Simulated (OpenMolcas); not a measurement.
Single-point calculation of SO₂ (charge +1) (part 1 of 3)

SO₂, charge +1, multiplicity 2, computed with B3LYP/def2-TZVPP, UKS (OpenMolcas 26.06).

The geometry is that of the parent species in another charge or spin state. The geometry comes from this level: PBE0-D4/def2-TZVP.

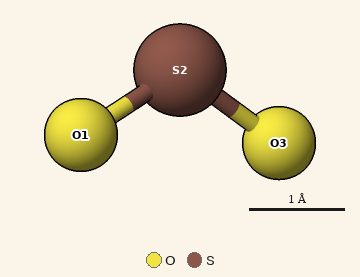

Fig. 1: The structure as given in the input (ball-and-stick view, seen at a tilt; atoms are numbered from 1 in the order of the input). Bond lengths as drawn: O–S 1.43 Å.

## Input
```
>>> EXPORT MOLCAS_PRINT=2

&GATEWAY
 BASLIB = $CurrDir
 COORD = input.xyz
 BASIS = def2-TZVPP
 GROUP = NoSym

&SEWARD
 GRIDINPUT
 Grid=UltraFine
 End of Grid

&SCF
 UHF
 CHARGE = 1
 SPIN = 2
 KSDFT = B3LYP
 THRESHOLDS = 1e-10 1e-07 1e-07 1e-05
 PRORBITALS = 1 2
```

## File input.xyz
```
3

O     -0.974420     0.645900    -0.459510
S      0.269520     0.357380     0.186790
O      0.704900    -1.003280     0.272720
```

Machine: 1 thread of Arm Neoverse V1, 24 GiB of memory available, shared host.

Command:
```bash
export MOLCAS_MEM=1860
pymolcas mol.input > mol.log
```

## Output
```
--- Start Module: gateway ---

                                              &GATEWAY

                       available to each process: 1.9 GB of memory, 1 thread

 Basis Set     1 Label: O.DEF2-TZVPP
 Basis set is read from library:.
 basistype.tbl is not found

 Basis Set     2 Label: S.DEF2-TZVPP
 Basis set is read from library:.
 basistype.tbl is not found

 Basis Set     3 Label: O.DEF2-TZVPP
 Basis set is read from library:.
 basistype.tbl is not found

++    Symmetry information:
      ---------------------

                    Character Table for C1

                             E
                    a        1  x, y, xy, Rz, z, xz, Ry, yz, Rx, I
--

++    Basis set information:
      ----------------------

      Basis set label: O.DEF2-TZVPP.........

      Electronic valence basis set:
      ------------------
      Associated Effective Charge   8.000000 au
      Associated Actual Charge      8.000000 au
      Nuclear Model: Point charge

      Shell  nPrim  nBasis  Cartesian Spherical Contaminant
         s      11       5        X
         p       6       3        X
         d       2       2                 X
         f       1       1                 X

      Basis set label: S.DEF2-TZVPP.........

      Electronic valence basis set:
      ------------------
      Associated Effective Charge  16.000000 au
      Associated Actual Charge     16.000000 au
      Nuclear Model: Point charge

      Shell  nPrim  nBasis  Cartesian Spherical Contaminant
         s      14       5        X
         p       9       5        X
         d       3       3                 X
         f       1       1                 X

      Basis set label: O.DEF2-TZVPP.........

      Electronic valence basis set:
      ------------------
      Associated Effective Charge   8.000000 au
      Associated Actual Charge      8.000000 au
      Nuclear Model: Point charge

      Shell  nPrim  nBasis  Cartesian Spherical Contaminant
         s      11       5        X
         p       6       3        X
         d       2       2                 X
         f       1       1                 X
--

++    Molecular structure info:
      -------------------------

                    ************************************************
                    **** Cartesian Coordinates / bohr, angstrom ****
                    ************************************************

     Center  Label                x              y              z                     x              y              z
        1      O1              -1.841387       1.220574      -0.868348             -0.974420       0.645900      -0.459510
        2      S2               0.509319       0.675350       0.352982              0.269520       0.357380       0.186790
        3      O3               1.332068      -1.895924       0.515366              0.704900      -1.003280       0.272720

                    ***************************************
                    *    InterNuclear Distances / bohr    *
                    ***************************************

               1 O1            2 S2            3 O3
    1 O1       0.000000
    2 S2       2.704577        0.000000
    3 O3       4.658116        2.704577        0.000000

                    *******************************************
                    *    InterNuclear Distances / angstrom    *
                    *******************************************

               1 O1            2 S2            3 O3
    1 O1       0.000000
    2 S2       1.431200        0.000000
    3 O3       2.464969        1.431201        0.000000

                    **************************************
                    *    Valence Bond Angles / degree    *
                    **************************************
                          Atom centers                 Phi
                      1 O1       2 S2       3 O3       118.89
--

            Nuclear Potential Energy            108.39382181 au

--- Stop Module: gateway /rc=_RC_ALL_IS_WELL_ ---

--- Start Module: seward ---

                                              &SEWARD

                       available to each process: 1.9 GB of memory, 1 thread

               SEWARD will generate:
                  Multipole Moment integrals up to order  2
                  Kinetic Energy integrals
                  Nuclear Attraction integrals (point charge)
                  One-Electron Hamiltonian integrals
                  Velocity integrals
                  Orbital angular momentum around (  0.1272   0.1687   0.0882 )
                  Velocity quadrupole around (  0.1272   0.1687   0.0882 )
                  Two-Electron Repulsion integrals

                   Integrals are discarded if absolute value <: 1.00E-14
                   Integral cutoff threshold is set to       <: 1.00E-16

            Nuclear Potential Energy            108.39382181 au

      Basis set specifications :
      Symmetry species         a
      Basis functions          104

--- Stop Module: seward /rc=_RC_ALL_IS_WELL_ ---
--- Module seward spent 3 seconds ---

--- Start Module: scf ---

                                                &SCF

                       available to each process: 1.9 GB of memory, 1 thread

++    Input section:
      --------------

      Header of the integral files:

      Cartesian coordinates in angstrom:
      -----------------------------------------------------
      No.  Label        X            Y            Z
      -----------------------------------------------------
       1   O1        -0.97442000   0.64590000  -0.45951000
       2   S2         0.26952000   0.35738000   0.18679000
       3   O3         0.70490000  -1.00328000   0.27272000
      -----------------------------------------------------
      Nuclear repulsion energy =  108.39382181
--

++    Orbital specifications:
      -----------------------

      Symmetry species               1
                                     a
      Frozen orbitals                0
      Start temperature = 0.500
      End temperature   = 0.010
      Temperature Factor= 0.460
      Deleted orbitals               0
      Total number of orbitals     104
      Number of basis functions    104
--

      Molecular charge                           1.000

      Numerical integration parameters
      --------------------------------
      Radial quadrature type:                         MHL
      Size of radial grid:                            99
      Lebedev angular grid:                           41
      Angular grid pruned with the crowding factor:  1.00E+10
                                 and fading factor:  1.00E+01
      Screening threshold for integral computation:   1.00E-11
      Radial quadrature accuracy:                     1.00E-25
      Maximum batch size:                             128
      AO values are stored on disk
      The same grid will be used for all iterations.

      DFT functional specifications
      -----------------------------
      Using Libxc version: 6.2.2
      Please cite the following reference:
      S. Lehtola, C. Steigemann, M. J.T. Oliveira, and M. A.L. Marques.,  SoftwareX 7, 1–5 (2018) doi:10.1016/j.softx.2017.11.002

      * B3LYP

++    Optimization specifications:
      ----------------------------

      SCF Algorithm: Conventional USCF
      D(i)-D(i-1) density differences are used
      Number of density matrices in core                 5
      Maximum number of NDDO SCF iterations            400
      Maximum number of HF SCF iterations              400
      Threshold for SCF energy change             1.00E-10
      Threshold for density matrix                1.00E-07
      Threshold for Fock matrix                   1.00E-07
      Threshold for linear dependence             1.00E-09
      Threshold at which DIIS is turned on        1.50E-01
      Maximum depth in the DIIS procedure                5
      Maximum depth in the BFGS Hessian update          30
      Threshold at which QNR/C2DIIS is turned on  7.50E-02
      Threshold for Norm(delta) (QNR/C2DIIS)      1.00E-05
      All orbitals punched on: UHFORB
--

      Input vectors read from INPORB
      Orbital file label: *Guess orbitals

++ Convergence information
                               UHF B3LYP      iterations: Energy and convergence statistics

Iter     Tot. B3LYP      One-elec.       Two-elec.     Energy      Max Dij or  Max Fij      DNorm      TNorm      AccCon     Time
         Energy          Energy          Energy        Change      Delta Norm                                                in Sec.
   1  -545.911306088  -988.690379377   334.385251481   0.00E+00    2.57E-01*   3.61E+00*    6.95E+00   2.06E+02   None         2.
   2  -545.958331055  -990.588911291   336.236758428  -4.70E-02*   1.19E-01*   1.47E-01*    8.44E+00   2.07E+02   EDIIS        2.
   3  -547.534160215  -995.495188115   339.567206091  -1.58E+00*   6.76E-01*   2.57E-01*    5.46E+00   2.08E+02   EDIIS        2.
   4  -546.084308636  -993.901639506   339.423509062   1.45E+00*   1.99E-01*   1.83E-01*    2.56E+00   2.08E+02   EDIIS        2.
   5  -548.172147633  -993.845528588   337.279559147  -2.09E+00*   4.42E-01*   1.30E-01*    1.09E+00   2.08E+02   EDIIS        2.
   6  -547.970245777  -995.195474727   338.831407142   2.02E-01*   4.69E-02*   6.56E-02*    1.28E+00   2.08E+02   EDIIS        2.
   7  -548.257833423  -994.815065891   338.163410660  -2.88E-01*   2.04E-01*   4.90E-02*    5.29E-01   2.08E+02   EDIIS        2.
   8  -548.225613628  -994.487096851   337.867661415   3.22E-02*   5.55E-02*   2.88E-02*    4.28E-01   2.08E+02   EDIIS        2.
   9  -548.263649589  -994.535490803   337.878019406  -3.80E-02*   3.47E-02*   1.52E-02*    1.29E-01   2.08E+02   EDIIS        2.
  10  -548.265476617  -994.633730318   337.974431893  -1.83E-03*   1.29E-02*   8.18E-03*    6.52E-02   2.08E+02   EDIIS        2.

       Fermi aufbau procedure completed!
      nOcc(alpha)=   16
      nOcc(beta) =   15

  11  -548.266259189  -994.638697247   337.978616250  -7.83E-04*   1.86E-03*   1.65E-03*    3.14E-02   2.08E+02   c2DIIS       2.
  12  -548.266406698  -994.618821183   337.958592677  -1.48E-04*   2.20E-03*   1.67E-04*    6.10E-03   2.08E+02   QNRc2DIIS    2.
  13  -548.266407377  -994.631500689   337.971271504  -6.80E-07*   1.36E-03*   1.35E-04*    2.88E-03   2.08E+02   QNRc2DIIS    2.
  14  -548.266407502  -994.628715945   337.968486635  -1.24E-07*   1.03E-03*   1.33E-04*    1.52E-03   2.08E+02   QNRc2DIIS    2.
  15  -548.266407519  -994.622303163   337.962073835  -1.78E-08*   6.35E-04*   8.39E-05*    1.09E-03   2.08E+02   QNRc2DIIS    2.
  16  -548.266407620  -994.626503336   337.966273908  -1.01E-07*   1.56E-04*   3.90E-05*    7.55E-04   2.08E+02   QNRc2DIIS    2.
  17  -548.266407627  -994.626639159   337.966409723  -6.92E-09*   6.09E-05*   4.06E-06*    1.31E-04   2.08E+02   QNRc2DIIS    2.
  18  -548.266407628  -994.626615892   337.966386456  -2.16E-10*   1.30E-05*   1.47E-06*    5.44E-05   2.08E+02   QNRc2DIIS    2.
  19  -548.266407628  -994.626607973   337.966378537  -2.24E-11    5.49E-06    8.60E-07*    1.43E-05   2.08E+02   QNRc2DIIS    2.
  20  -548.266407628  -994.626612468   337.966383033  -7.16E-12    3.86E-07    3.32E-08     5.60E-06   2.08E+02   QNRc2DIIS    2.

       Convergence after  20 Iterations
--

 *****************************************************************************************************************************
 *                                             SCF/KS-DFT Program, Final results                                             *
 *                                                       Final Results                                                       *
 *****************************************************************************************************************************

::    Total KS-DFT energy                            -548.2664076276
      One-electron energy                            -994.6266124683
      Two-electron energy                             337.9663830325
      Nuclear repulsion energy                        108.3938218082
      Kinetic energy (interpolated)                   547.0433672721
      Virial theorem                                    1.0022357283
      Total spin, S(S+1)                                0.7591114146
      Total spin, S                                     0.5045453771
      Max non-diagonal density matrix element           0.0000001727
      Max non-diagonal Fock matrix element              0.0000000054

      All orbitals with orbital energies smaller than  E(LUMO)+0.5 are printed

++    Molecular orbitals:
      -------------------

      Title: UKS-DFT orbitals (alpha)

      Molecular orbitals for symmetry species 1: a

      Basis set list:
        1 O1     1s                 22 O1     3d1+               43 S2     2py                64 S2     3d2+               85 O3     2pz
        2 O1     1s                 23 O1     3d2+               44 S2     2py                65 S2     3d2+               86 O3     2pz
        3 O1     1s                 24 O1     3d2+               45 S2     2py                66 S2     3d2+               87 O3     2pz
        4 O1     1s                 25 O1     4f3-               46 S2     2py                67 S2     4f3-               88 O3     3d2-
        5 O1     1s                 26 O1     4f2-               47 S2     2pz                68 S2     4f2-               89 O3     3d2-
        6 O1     2px                27 O1     4f1-               48 S2     2pz                69 S2     4f1-               90 O3     3d1-
        7 O1     2px                28 O1     4f0                49 S2     2pz                70 S2     4f0                91 O3     3d1-
        8 O1     2px                29 O1     4f1+               50 S2     2pz                71 S2     4f1+               92 O3     3d0
        9 O1     2py                30 O1     4f2+               51 S2     2pz                72 S2     4f2+               93 O3     3d0
       10 O1     2py                31 O1     4f3+               52 S2     3d2-               73 S2     4f3+               94 O3     3d1+
       11 O1     2py                32 S2     1s                 53 S2     3d2-               74 O3     1s                 95 O3     3d1+
       12 O1     2pz                33 S2     1s                 54 S2     3d2-               75 O3     1s                 96 O3     3d2+
       13 O1     2pz                34 S2     1s                 55 S2     3d1-               76 O3     1s                 97 O3     3d2+
       14 O1     2pz                35 S2     1s                 56 S2     3d1-               77 O3     1s                 98 O3     4f3-
       15 O1     3d2-               36 S2     1s                 57 S2     3d1-               78 O3     1s                 99 O3     4f2-
       16 O1     3d2-               37 S2     2px                58 S2     3d0                79 O3     2px               100 O3     4f1-
       17 O1     3d1-               38 S2     2px                59 S2     3d0                80 O3     2px               101 O3     4f0
       18 O1     3d1-               39 S2     2px                60 S2     3d0                81 O3     2px               102 O3     4f1+
       19 O1     3d0                40 S2     2px                61 S2     3d1+               82 O3     2py               103 O3     4f2+
       20 O1     3d0                41 S2     2px                62 S2     3d1+               83 O3     2py               104 O3     4f3+
       21 O1     3d1+               42 S2     2py                63 S2     3d1+               84 O3     2py

  Index Energy  Occupation Coefficients ...

    1  -89.3950    1.0000         32 S2     1s     ( 0.999),

    2  -19.5554    1.0000          1 O1     1s     (-0.307),     2 O1     1s     (-0.451),    74 O3     1s     ( 0.308),    75 O3     1s     ( 0.454),

    3  -19.5553    1.0000          1 O1     1s     ( 0.308),     2 O1     1s     ( 0.454),    74 O3     1s     ( 0.307),    75 O3     1s     ( 0.451),

    4   -8.4522    1.0000         34 S2     1s     (-0.806),

    5   -6.4146    1.0000         37 S2     2px    (-0.340),    47 S2     2pz    ( 0.624),

    6   -6.4125    1.0000         37 S2     2px    (-0.397),    42 S2     2py    (-0.527),    47 S2     2pz    (-0.275),

    7   -6.4120    1.0000         37 S2     2px    (-0.487),    42 S2     2py    ( 0.478),

    8   -1.5036    1.0000          4 O1     1s     (-0.263),    34 S2     1s     ( 0.279),    35 S2     1s     (-0.409),    77 O3     1s     (-0.263),

    9   -1.4132    1.0000          3 O1     1s     (-0.240),     4 O1     1s     (-0.330),    76 O3     1s     ( 0.240),    77 O3     1s     ( 0.330),

   10   -0.9823    1.0000         34 S2     1s     ( 0.378),    35 S2     1s     (-0.619),    36 S2     1s     (-0.315),

   11   -0.8441    1.0000          4 O1     1s     (-0.164),     6 O1     2px    ( 0.254),     7 O1     2px    ( 0.201),    40 S2     2px    (-0.164),
                                  45 S2     2py    ( 0.161),    77 O3     1s     ( 0.164),    82 O3     2py    (-0.293),    83 O3     2py    (-0.233),
```

Timing: the OpenMolcas run behind this (3 atoms in its input) needed 41 s of wall time on one thread of Arm Neoverse V1. The machine was shared, so the time is rough.
